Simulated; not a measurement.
# The valence band of EuO as photoemission sees it, part 2 of 3

Wanted: projected DOS of EuO, weighted into photoemission and X-ray emission spectra, at several levels of theory.

DFT, PBE, plane-wave PAW, default files, scalar-relativistic (the session's first sound run).

So far, pressure (GPa): step 2 (self-consistent run, DOS and bands) -4.10.

### 3. With spin–orbit coupling

This step: DFT, PBE, plane-wave PAW, default files, with spin-orbit coupling.

Spin–orbit coupling splits and shifts levels of heavy atoms, so the bands are solved again with spinors.

File input.yaml:

```yaml
crystal:
  lattice:
    - [0.0, 2.57195, 2.57195]
    - [2.57195, 0.0, 2.57195]
    - [2.57195, 2.57195, 0.0]
  atoms:
    - { symbol: Eu, position: [0.0, 0.0, 0.0], spin: 7.0, spin_axis: [0, 0, 1] }
    - { symbol: O, position: [0.5, 0.5, 0.5] }
magnetization:
  noncollinear: true
  spin_orbit: true
kpoints:
  mp_grid: { grid: [10, 10, 10] }
  band_path:
    path:
      - [[0.0, 0.0, 0.0], [0.5, 0.0, 0.5], [0.625, 0.25, 0.625]]
      - [[0.375, 0.375, 0.75], [0.0, 0.0, 0.0], [0.5, 0.5, 0.5], [0.5, 0.25, 0.75], [0.5, 0.0, 0.5]]
    npoints: 15
scf:
  occupations: { method: fermi_dirac, width: 0.02 }
  n_extra_bands: 16
hamiltonian:
  xc: pbe
  pseudopotentials: { kind: paw_fr }
output:
  forces: true
  stress: true
  dos:
    projected: true
    de: 0.05
    e_range: [-36, 12]
    nscf_kmesh: { grid: [16, 16, 16] }
    method: { smearing: { sigma: 0.08, scheme: gaussian } }
  fatbands: true
```

Command:

```
> dft run input.yaml --threads 2 --pin off --max-ram 4096MiB --backend cpu --events-out ev --progress --plain --runs-dir out
```

Numbers of over 12 decimals in the logs are rounded to 6 here.

The program printed:

```text
Warning: output.stress: scf.convergence.dr2_threshold = 1e-7 eV (the SCF's general default) is looser than the 2e-10 eV advised for a printed stress (1e-10 eV for each atom of the cell: 2). What an SCF threshold leaves in a stress goes as its square root, and in the free energy as the threshold itself, and one threshold admits the most on a small cell: [figures from the program's tests cut] Set scf.convergence.dr2_threshold to 2e-10 eV or tighter. The threshold is an SCF's pass mark: one that does not reach it within its budget of iterations ends unconverged, or closes short of it on a stop that the run arms, and scf.convergence.dr2_threshold's page says what that costs each kind of run
[...]
Crystal: 2 atoms, lattice volume = 34.027 Å³
Basis set: ecut = 420 eV, 645 PW (Γ), exchange–correlation on 50×50×50 points (8 copies of the dense FFT grid, shifted against one another)
Bands: 39, of which v1, the nominal top of the filled ones, is band 23 counted from 1 (22 counted from 0)
Symmetry: 8 space group operations + 8 with time reversal
[...]
k-points: 102 of 1000 (time reversal used)
Projection manifold: j_resolved (fully-relativistic pseudo-atomic orbitals)
[...]
Starting moments: Σ|m| = 7 μB on 1 of 2 sites
[...]
SCF iter   1: F=—  HF=-9345.257269 eV  |F-HF|=—  |Δ(HF+E_count)|=         —  Δρ=5.68e-1  dr2=6.20e0  dr2_m=2.52e1  ethr=3.10e-3  |M|=6.90e0 ∫|m|=7.08e0 μB  |m|>n=0.0e0 m-floor=0.0e0 τ_xc=0.0e0 mc-row=0.0e0  β_m=1.00  ⟨swp⟩=5.7  Hψ=18153  notcnv=0  defer=82
[...]
spin=Noncollinear: Kerker preconditioning applied to the charge; magnetization (m_x, m_y, m_z) channels mix plain (no charge-response kernel on spin).
SCF iter   2: F=—  HF=-9338.683656 eV  |F-HF|=—  |Δ(HF+E_count)|=    6.57e0  Δρ=6.65e-2  dr2=1.58e0  dr2_m=3.45e-1  ethr=3.10e-3  |M|=6.90e0 ∫|m|=7.06e0 μB  |m|>n=3.5e-3 m-floor=3.5e-3 τ_xc=7.6e-4 mc-row=3.5e-3  β_m=1.00  ⟨swp⟩=3.0  Hψ=10972  notcnv=0  defer=829
[...]
SCF iter   9: F=—  HF=-9346.010599 eV  |F-HF|=—  |Δ(HF+E_count)|=   2.71e-1  Δρ=4.82e-3  dr2=3.18e-3  dr2_m=1.83e-3  ethr=1.64e-5  |M|=6.89e0 ∫|m|=7.07e0 μB  |m|>n=0.0e0 m-floor=0.0e0 τ_xc=1.5e-3 mc-row=0.0e0  β_m=0.30  ⟨swp⟩=4.7  Hψ=7570  notcnv=0  defer=1006
[...]
spin-set hold released at iteration 9 (site moments contracting): the magnetisation degrees of freedom join the quasi-Newton model from the next iteration; the mixer history was flushed
SCF iter  10: F=—  HF=-9346.145506 eV  |F-HF|=—  |Δ(HF+E_count)|=   1.35e-1  Δρ=3.62e-3  dr2=3.86e-3  dr2_m=4.39e-4  ethr=1.38e-5  |M|=6.91e0 ∫|m|=7.09e0 μB  |m|>n=0.0e0 m-floor=0.0e0 τ_xc=1.5e-3 mc-row=0.0e0  β_m=0.65  ⟨swp⟩=2.6  Hψ=6285  notcnv=0  defer=997
[...]
SCF iter  18: F=-9346.279138 eV  HF=-9346.279138 eV  |F-HF|=1.52e-9  |Δ(HF+E_count)|=   6.82e-8  Δρ=7.17e-6  dr2=5.41e-9  dr2_m=4.01e-9  ethr=4.35e-10  |M|=6.92e0 ∫|m|=7.11e0 μB  |m|>n=0.0e0 m-floor=0.0e0 τ_xc=1.6e-3 mc-row=0.0e0  ⟨swp⟩=12.7  Hψ=27174  notcnv=0
SCF 1 converged in 18 iterations: F = -9346.279138 eV  dr2 = 5.41e-9
[...]
NSCF: frozen V_eff on 92 k-points
[...]
SCF converged after 18 iterations
Magnetization: |M| = 6.9210 μB,  M = (+0.0000, +0.0000, +6.9210) μB
Absolute magnetization: 7.1092 μB (∫|m|, with the PAW one-centre terms)
  site 0: m = (-0.0000, +0.0000, +6.5601) μB, |m| = 6.5601 μB  (R = 1.06 Å)
  site 1: m = (-0.0000, +0.0000, -0.0776) μB, |m| = 0.0776 μB  (R = 1.06 Å)
Free energy (F): -9346.279138 eV
[...]
Internal energy: -9346.277605 eV  (E = F + TS)
E sigma→0 (E₀):  -9346.278371 eV
Entropy (-TS):   -0.001533 eV (-0.766 meV/atom)
Fermi energy:    14.134816 eV
[...]
--- Stress (GPa, compression-positive) ---
       -4.648770       0.000000       0.000000
        0.000000      -4.648770       0.000000
        0.000000      -0.000000      -4.401042
  P = ⅓ Tr σ = -4.5662 GPa (-45.662 kbar)
--- Band table (eV; the first three rows and the last of 102) ---
  k-point 0: bands = [... 19 lower, 13.7909, 13.8616, 14.0775, 14.1193, 14.2674, 14.7380, 15.6522, 15.6849, ... 12 higher]
  k-point 1: bands = [... 19 lower, 13.8393, 13.9638, 14.0424, 14.1676, 14.3035, 15.2089, 15.7156, 15.9040, ... 12 higher]
  k-point 2: bands = [... 19 lower, 13.8165, 13.8913, 13.9463, 14.0868, 15.4042, 15.8199, 16.2324, 16.4106, ... 12 higher]
  k-point 101: bands = [... 19 lower, 13.6688, 13.6881, 13.7925, 13.8427, 13.8653, 14.2285, 17.4682, 18.1065, ... 12 higher]
```

It took 2.8 min on 2 threads of Arm Neoverse N1, shared host; peak memory 0.68 GiB; 5.6 min of CPU time.

This step gave:

* free energy: -9346.2791 eV
* energy at zero smearing: -9346.2784 eV
* smearing term TS: 0.001533 eV
* Fermi energy: 14.13 eV
* magnetization: 6.921 μB
* absolute magnetization: 7.109 μB
* symmetry operations: 8
* pressure: -4.566 GPa
* share of occupied states in no projected shell: 0.0015 of the occupied states in the window
* DOS at the Fermi level: 1.420 states/eV/cell

Electronic bands along the path, in eV, zero at the Fermi level; # counts the bands kept:

```csv
point,#10,#11,#12,#13,#14,#15,#16,#17
Γ,-0.34,-0.27,-0.05,-0.01,0.14,0.61,1.52,1.55
X,-0.53,-0.29,-0.28,-0.25,-0.09,-0.08,3.33,3.79
U,-0.49,-0.30,-0.25,-0.18,0.66,1.15,3.51,3.64
jump to K,-0.48,-0.34,-0.27,-0.22,0.66,1.14,3.59,3.64
Γ,-0.34,-0.27,-0.05,-0.01,0.14,0.61,1.52,1.55
L,-0.38,-0.34,-0.24,-0.17,2.17,2.99,3.49,3.84
W,-0.50,-0.30,-0.27,-0.24,1.80,1.81,2.23,2.26
X,-0.53,-0.29,-0.28,-0.25,-0.09,-0.08,3.33,3.79
```

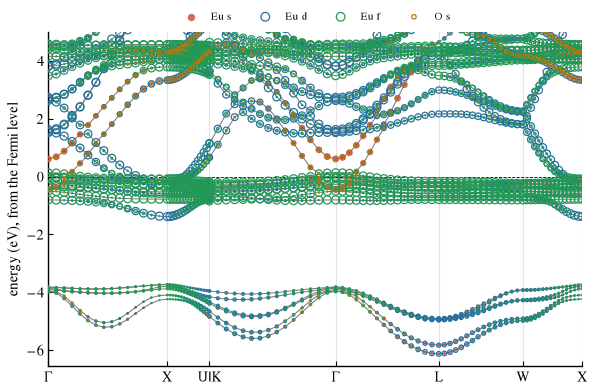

Electronic bands along the path; dots are coloured as in the legend, and their area grows with the weight.

Maxima picked by a test of local sharpness, so broad peaks and shoulders can be missing; peaks within 0.45 eV of a curve's cut are left out. Valence peaks, by row:

```csv
photon energy (eV),binding energy (eV),height (% of the maximum within 13 eV),main shell,its share (%)
21.2,4.4,100,O 2p,86.75
21.2,0.3,29.77,Eu 4f,72.86
40.8,22.15,14.75,Eu 5p,92.74
40.8,17.3,23.84,Eu 5p,84.43
40.8,4.35,100,O 2p,94.36
40.8,0.3,92.31,Eu 4f,94.18
1487,22.15,7.402,Eu 5p,93.6
1487,17.3,12.09,Eu 5p,84.35
1487,0.3,100,Eu 4f,99.32
5415,22.15,86.09,Eu 5p,97.63
5415,19.4,94.57,Eu 5p,89.39
5415,17.25,131.6,Eu 5p,94.11
5415,4.65,11.49,Eu 5d,62.39
5415,0.3,100,Eu 4f,96.44
5950,22.15,103.5,Eu 5p,97.77
5950,19.4,113.1,Eu 5p,89.98
5950,17.25,157.8,Eu 5p,94.47
5950,4.65,12.81,Eu 5d,61.93
5950,0.3,100,Eu 4f,95.97
```

Spectra as before, but with a recipe of its own (widths, and in some runs the light), which changes peak heights and what is resolved: Gaussian 0.15 eV, Lorentzian 0.2 eV plus 0.08 times the binding energy, unpolarised light, analyser at 90°, Fermi edge at 77 K; some photon energies differ too.

The two runs compared:

| quantity | this run | base run | difference |
| --- | --- | --- | --- |
| DOS at the Fermi level (states/eV/cell) | 1.4199 | 1.0612 | 0.359 |

### 4. With a Hubbard U

This step: DFT, PBE+U, plane-wave PAW, default files, scalar-relativistic.

Semilocal functionals spread d and f electrons too much; a Hubbard U localises them.

File input.yaml:

```yaml
crystal:
  lattice:
    - [0.0, 2.57195, 2.57195]
    - [2.57195, 0.0, 2.57195]
    - [2.57195, 2.57195, 0.0]
  atoms:
    - { symbol: Eu, position: [0.0, 0.0, 0.0], spin: 7.0 }
    - { symbol: O, position: [0.5, 0.5, 0.5] }
magnetization:
  spin_polarized: true
kpoints:
  mp_grid: { grid: [10, 10, 10] }
  band_path:
    path:
      - [[0.0, 0.0, 0.0], [0.5, 0.0, 0.5], [0.625, 0.25, 0.625]]
      - [[0.375, 0.375, 0.75], [0.0, 0.0, 0.0], [0.5, 0.5, 0.5], [0.5, 0.25, 0.75], [0.5, 0.0, 0.5]]
    npoints: 15
scf:
  occupations: { method: fermi_dirac, width: 0.02 }
  n_extra_bands: 8
hamiltonian:
  xc: pbe
  pseudopotentials: { kind: paw }
  hubbard: [{ species: Eu, l: f, u_eff: 6 }]
output:
  forces: true
  stress: true
  dos:
    projected: true
    de: 0.05
    e_range: [-36, 12]
    nscf_kmesh: { grid: [16, 16, 16] }
  fatbands: true
```

The program printed:

```text
[...]
O: projections on atomic orbitals take those of the free atom [He] 2s2 2p4, of charge +0.00 (hamiltonian.pseudopotentials.projection_atoms); the dataset's partial waves leave at most 1.9e-8 of an orbital's norm unspanned inside its sphere
[...]
Crystal: 2 atoms, lattice volume = 34.027 Å³
Basis set: ecut = 420 eV, 645 PW (Γ), exchange–correlation on 50×50×50 points (8 copies of the dense FFT grid, shifted against one another)
Bands: 22, of which v1, the nominal top of the filled ones, is band 12 counted from 1 (11 counted from 0)
Symmetry: 48 space group operations
[...]
k-points: 47 of 1000
[...]
SCF iter   1: F=—  HF=-9336.139285 eV  |F-HF|=—  |Δ(HF+E_count)|=         —  Δρ=7.83e-2 (↑7.83e-2 ↓7.15e-2)  dr2=6.33e0  dr2_m=4.32e-1  M=6.994 μB ∫|m|=7.050 μB  β_m=0.30  ethr=3.10e-3  ⟨swp⟩=5.9  Hψ=8801  notcnv=0
[...]
SCF iter   7: F=—  HF=-9336.555567 eV  |F-HF|=—  |Δ(HF+E_count)|=   3.62e-4  Δρ=7.62e-4 (↑7.62e-4 ↓1.61e-4)  dr2=2.02e-4  dr2_m=3.82e-5  M=7.000 μB ∫|m|=7.194 μB  β_m=0.62  ethr=6.54e-7  ⟨swp⟩=2.3  Hψ=3561  notcnv=0
Bands: 20, of which v1, the nominal top of the filled ones, is band 12 counted from 1 (11 counted from 0)
[...]
iter 1 solved again at ethr=1.23e-6 eV; its pass at ethr=4.35e-6 eV (dr2=2.84e-4 eV) is discarded
SCF iter   1: F=—  HF=-9336.555598 eV  |F-HF|=—  |Δ(HF+E_count)|=         —  Δρ=1.00e-3 (↑1.00e-3 ↓1.58e-4)  dr2=3.27e-4  dr2_m=6.89e-5  M=7.000 μB ∫|m|=7.194 μB  ethr=1.23e-6  ⟨swp⟩=2.1  Hψ=14385  notcnv=0
iteration 1: the SCF starts in the orbital order of the open f shells that the search before it chose, by its bands or by converging an SCF in each of two, with that order's moments; no other order was found more than 0.2 meV higher (one found slightly lower counts as degenerate)
[...]
SCF iter   2: F=—  HF=-9336.556062 eV  |F-HF|=—  |Δ(HF+E_count)|=   4.65e-4  Δρ=1.78e-3 (↑1.78e-3 ↓3.87e-4)  dr2=1.33e-3  dr2_m=1.76e-4  M=7.000 μB ∫|m|=7.196 μB  β_m=0.30  ethr=1.23e-6  ⟨swp⟩=2.7  Hψ=4019  notcnv=0
[...]
SCF iter   6: F=-9336.555537 eV  HF=-9336.555537 eV  |F-HF|=1.63e-9  |Δ(HF+E_count)|=   2.82e-7  Δρ=6.20e-6 (↑3.22e-6 ↓6.20e-6)  dr2=4.18e-9  dr2_m=6.22e-9  M=7.000 μB ∫|m|=7.195 μB  ethr=2.82e-10  ⟨swp⟩=5.9  Hψ=8313  notcnv=0
SCF 1 converged in 6 iterations: F = -9336.555537 eV  dr2 = 4.18e-9
[...]
SCF converged after 13 iterations (7 of them in the search for the orbital order of the open f shells)
Magnetization: 7.0000 μB (15.0000 up, 8.0000 down)
Absolute magnetization: 7.1951 μB (∫|ρ↑−ρ↓|, with the PAW one-centre terms)
[...]
Per-site moments (μB) at R_I (Å): [(6.754117, 1.060929), (-0.084432, 1.060929)]
Free energy (F): -9336.555537 eV
[...]
Internal energy: -9336.555536 eV  (E = F + TS)
E sigma→0 (E₀):  -9336.555537 eV
Entropy (-TS):   -0.000001 eV (-0.000 meV/atom)
Fermi energy:    12.822441 eV
[...]
--- Stress (GPa, compression-positive) ---
        1.710802      -0.000000      -0.000000
        0.000000       1.710802       0.000000
        0.000000       0.000000       1.710802
  P = ⅓ Tr σ = 1.7108 GPa (17.108 kbar)
--- Band table (eV; the first three rows and the last of 94) ---
  k-point 0 ↑: bands = [... 8 lower, 11.4308, 11.9027, 11.9027, 11.9027, 12.6766, 12.6766, 12.6766, 13.9003, ... 4 higher]
  k-point 1 ↑: bands = [... 8 lower, 11.4458, 11.8688, 11.8688, 11.9036, 12.4862, 12.5518, 12.5518, 14.4380, ... 4 higher]
  k-point 2 ↑: bands = [... 8 lower, 11.4875, 11.7907, 11.7907, 11.9061, 12.2091, 12.2891, 12.2891, 15.6162, ... 4 higher]
  k-point 46 ↓: bands = [... 8 lower, 15.7879, 17.6530, 19.4631, 22.0292, 22.1645, 22.2328, 22.4454, 22.4696, ... 4 higher]
Occupation matrices written to <dir>
```

Run time: 22 s. Hardware: 2 threads; peak memory 0.39 GiB.

This step gave:

| Property | Result |
| --- | --- |
| free energy | -9336.5555 eV |
| Fermi energy | 12.82 eV |
| gap by band count | 0.2903 eV |
| magnetization | 7.000 μB |
| absolute magnetization | 7.195 μB |
| site moments | 6.754, -0.08443 μB |
| symmetry operations | 48 |
| pressure | 1.711 GPa |
| share of occupied states in no projected shell | 0.0013 of the occupied states in the window |
| DOS at the Fermi level | 0 states/eV/cell |

The electronic bands at the labelled points (eV, zero at the Fermi level; # counts the bands kept):

```csv
point,up #8,up #9,up #10,up #11,down #1,down #2,down #3,down #4
Γ,-0.15,-0.15,-0.15,1.07,-2.41,-2.41,-2.41,1.90
X,-0.97,-0.38,-0.38,0.14,-2.49,-2.37,-2.37,1.03
U,-1.00,-0.96,-0.71,1.98,-3.24,-2.92,-2.58,2.58
jump to K,-1.00,-0.96,-0.71,1.98,-3.24,-2.92,-2.58,2.58
Γ,-0.15,-0.15,-0.15,1.07,-2.41,-2.41,-2.41,1.90
L,-0.95,-0.92,-0.92,3.68,-4.50,-3.57,-3.57,4.34
W,-0.98,-0.94,-0.84,3.26,-3.53,-2.59,-2.59,3.85
X,-0.97,-0.38,-0.38,0.14,-2.49,-2.37,-2.37,1.03
```

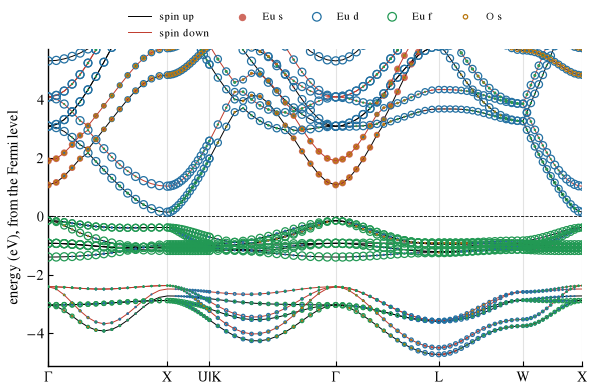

Electronic bands along the path; the two colours are the two spins; dots are coloured as in the legend, and their area grows with the weight.

Simulated valence spectra by photon energy, shown to 13 eV, since a deeper line would dwarf them at some energies; the 100 % can be that line's tail at the edge; this run's widths, added to any smearing of the DOS itself: Gaussian 0.45 eV, Lorentzian 0.1 eV plus 0.05 an eV of depth. Table of intensity by binding energy, zero at the Fermi level; values in % of the maximum within 13 eV:

```
binding energy (eV)  21.2 eV  150 eV  1486.7 eV  5950 eV  9251.7 eV
                  0     2.55    3.50       3.43     4.12       5.12
                  2     8.19    3.43       2.88     4.17       5.85
                  4     41.8    5.00       2.58     11.0       22.0
                  6     1.05   0.215      0.238     1.81       4.15
                  8    0.318   0.101      0.214     2.39       5.69
                 10    0.155  0.0829      0.298     3.92       9.43
                 12        -   0.114      0.578     8.12       19.6
```

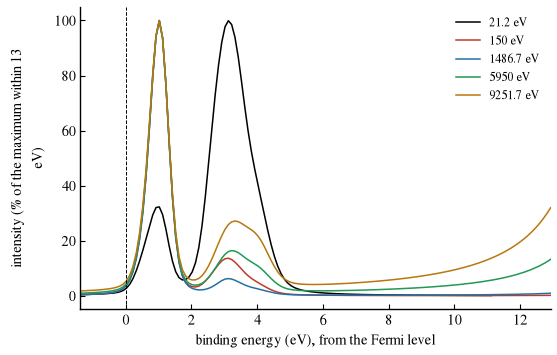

Intensity, plotted against binding energy.

Maxima picked by a test of local sharpness, so broad peaks and shoulders can be missing; peaks within 0.45 eV of a curve's cut are left out. Valence peaks, by row:

| photon energy (eV) | binding energy (eV) | height (% of the maximum within 13 eV) | main shell | its share (%) |
| --- | --- | --- | --- | --- |
| 21.2 | 3.15 | 100 | O 2p | 86.78 |
| 21.2 | 1 | 32.6 | Eu 4f | 75.73 |
| 150 | 3.1 | 13.68 | O 2p | 72.36 |
| 150 | 1 | 100 | Eu 4f | 99.37 |
| 1487 | 18.45 | 19.19 | Eu 5p | 85.97 |
| 1487 | 16.1 | 19.96 | Eu 5p | 85.52 |
| 1487 | 3.1 | 6.251 | Eu 4f | 59.26 |
| 1487 | 1 | 100 | Eu 4f | 99.46 |
| 5950 | 18.45 | 283.4 | Eu 5p | 94.81 |
| 5950 | 16.1 | 293.2 | Eu 5p | 94.82 |
| 5950 | 3.25 | 16.43 | Eu 5d | 56.65 |
| 5950 | 1 | 100 | Eu 4f | 96.68 |
| 9252 | 18.45 | 687.1 | Eu 5p | 95.86 |
| 9252 | 16.05 | 710.3 | Eu 5p | 96.05 |
| 9252 | 3.35 | 27.17 | Eu 5d | 54.23 |
| 9252 | 1 | 100 | Eu 4f | 93.87 |

Spectra as before, but with a recipe of its own (widths, and in some runs the light), which changes peak heights and what is resolved: Gaussian 0.45 eV, Lorentzian 0.1 eV plus 0.05 times the binding energy, linear light, analyser at 10°, Fermi edge at 300 K; some photon energies differ too.

Side by side:

```csv
quantity,this run,base run,difference
DOS at the Fermi level (states/eV/cell),0,1.0612,-1.06
```

(Continued in part 3 of 3.)

[Logs are printed without paths, hosts, clocks, repeated set-up lines and the standing remarks that a program may print on its own settings, such as how far it seeks lower states.]

[Hosts, paths, dates, database ids (printed as entryN), source tags and the programs' standing remarks are cut or masked in the printed files.]

[Maps of the electrostatic potential energy from the program leave out the sawtooth potential of an applied field or a dipole correction, so their vacuum need not be flat; work functions include it.]

[Peak lists hold at most the 14 tallest peaks of each spectrum; further lines can be left out.]
